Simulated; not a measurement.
# AlC (sextet): inputs that go wrong

2 inputs are run for AlC (sextet) as typed; the log has to tell whether the result can be used and what must change.

Computed with an electronic-structure code, Gaussian basis. Level: the settings change from run to run.

17 further runs of the same task are left out: 7 that didn't finish, 10 set aside as unsound or not needed.

## Step 1: The system

The geometry is a PBE0/def2-TZVP stationary point (not a proven minimum) of the parent state, kept for this charge and spin.

2 atoms, charge 0, spin multiplicity 6.

Atoms are counted from 1 here; the program's logs count them from 0.

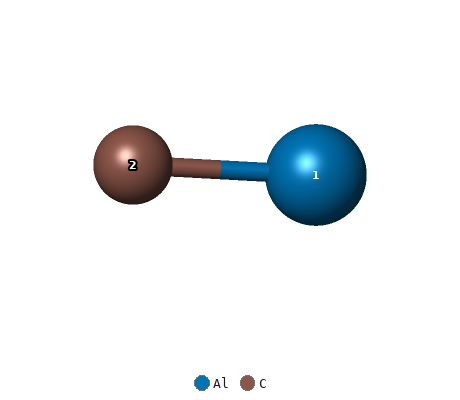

The geometry (aluminium blue, carbon brown); atoms are numbered from 1 in the order of the file.

## Step 2: Try 1

The input, in.yaml:

```yaml
crystal:
  periodic: [false, false, false]
  atoms:
    - {symbol: Al, position_ang: [0.000000, 0.000000, 0.000000]}
    - {symbol: C, position_ang: [0.000000, 0.000000, 1.966767]}
basis:
  gaussian: {orbitals: def2-SVPD}
magnetization: {spin_polarized: false, initial_magnetization: 5}
correlation: {active_space: {ras: {orbitals: [1, 5, 32], electrons: 27, max_holes: 2, max_particles: 2}, fixed_orbitals: true}}
accuracy: high
scf: {lower_state_search: light}
output: {forces: true}
```

Started as:

```sh
$ dft run in.yaml --threads 1 --pin off --events-out ev --progress --plain --max-ram 2393MiB
```

Standard output:

```text
Functional definition: HF
  name "HF"
  cite "Fock, Z. Phys. 61, 126 (1930) doi:10.1007/BF01340294"
  parent pbe
  exchange = exact_x
  correlation = 0
767 factors; integrals over basis functions are off by at most 3.3e-9 eV
mean field evaluation 1: about -7602.9795 eV, gradient 8.9e0 eV
mean field evaluation 2: about -7603.0195 eV, gradient 8.9e0 eV
mean field evaluation 4: about -7604.2232 eV, gradient 1.6e0 eV
mean field evaluation 8: about -7604.3010 eV, gradient 4.2e-1 eV
mean field evaluation 16: about -7604.3055 eV, gradient 3.2e-6 eV
mean field evaluation 32: about -7604.3055 eV, gradient 1.5e-8 eV
mean field -7604.30550932 eV, -279.4530730840 hartree, gradient 1.1e-8 eV, S^2 8.750000; 2 other end points of the search recorded, 0 dependent functions left out
reference -7604.30550932 eV, -279.4530730840 hartree; 12, 7 occupied and 32, 37 virtual orbitals, 767 factors
Error: 27 electrons in 38 orbitals form no window around the highest filled level of the reference
```

Wall time 0.48 s (1 thread of Arm Neoverse V2, shared host).

What is wrong: The run stopped with an error. The electron count of the restricted space is wrong. To mend it, count the correlated electrons again.

## Step 3: Try 2

The input, in.yaml:

```yaml
crystal:
  periodic: [false, false, false]
  atoms:
    - {symbol: Al, position_ang: [0.000000, 0.000000, 0.000000]}
    - {symbol: C, position_ang: [0.000000, 0.000000, 1.966767]}
basis:
  gaussian: {orbitals: cc-pVDZ, fitting: {mean_field: def2-universal-jkfit}}
magnetization: {spin_polarized: false, initial_magnetization: 5}
correlation: {method: fic_mrcisd_q, electrons: outside_noble_gas, active_space: {window: {electrons: 40, orbitals: 30}}}
```

Launched as before.

Standard output:

```text
Functional definition: HF
  name "HF"
  cite "Fock, Z. Phys. 61, 126 (1930) doi:10.1007/BF01340294"
  parent pbe
  exchange = exact_x
  correlation = 0
203 factors; integrals over basis functions are off by at most 5.1e-2 eV
mean field evaluation 1: about -7606.0474 eV, gradient 8.7e0 eV
mean field evaluation 2: about -7607.1054 eV, gradient 3.5e0 eV
mean field evaluation 4: about -7607.2683 eV, gradient 6.7e-1 eV
mean field evaluation 8: about -7607.2806 eV, gradient 1.6e-6 eV
mean field evaluation 16: about -7607.2806 eV, gradient 1.6e-6 eV
mean field -7607.28064934 eV, -279.5624074634 hartree, gradient 1.6e-6 eV, S^2 8.750000; 2 other end points of the search recorded, 0 dependent functions left out
reference -7607.28064934 eV, -279.5624074634 hartree; 12, 7 occupied and 20, 25 virtual orbitals, 203 factors
Error: 40 electrons in 30 orbitals form no window around the highest filled level of the reference
```

Wall time 0.12 s (1 thread of Arm Neoverse V2, shared host).

What is wrong: The run stopped with an error. The active window can't be built from these electrons and orbitals. Fix: choose counts that fit the spin, the electrons and the basis.

## Step 4: How the runs ended

| try | level | ended | cause | time |
| --- | --- | --- | --- | --- |
| 1 | CISD/def2-SVPD | stopped by an error | the electron count of the restricted space is wrong | 0.48 s |
| 2 | MRCISD+Q(40,30)/cc-pVDZ | stopped by an error | the active window can't be built from these electrons and orbitals | 0.12 s |

2 stopped by an error.
